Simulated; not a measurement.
# S vacancy in Li₉S₃N: how the atoms around it move

An S vacancy in Li₉S₃N, a crystal with space group Pm3̄m: charge state +1, in a supercell of 103 atoms whose total spin moment was set to 1 μB. The atoms were relaxed with PBEsol.

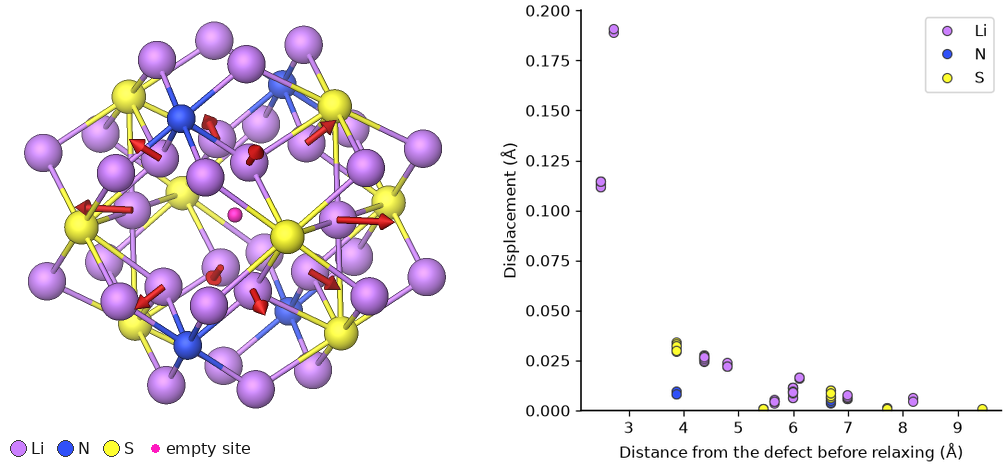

Left: the surroundings of the defect before relaxing, with arrows 8 times as long as the displacements. Right: how far each atom moves.

The nearest neighbours of the empty site are ten Li. Their distance from it grows from 2.53 to 2.66 Å on average. The largest displacement is 0.19 Å; beyond 5.5 Å, half the shortest distance between a defect and its periodic image, no atom moves by more than 0.02 Å.

The run (relaxation of atoms, PBEsol, spin-polarised, Li72S23N8, 103 atoms, charge +1, k-mesh 1×1×1, cutoff 420 eV) took 33 s on 4 threads of Intel Xeon 6975P-C (Granite Rapids), shared host.
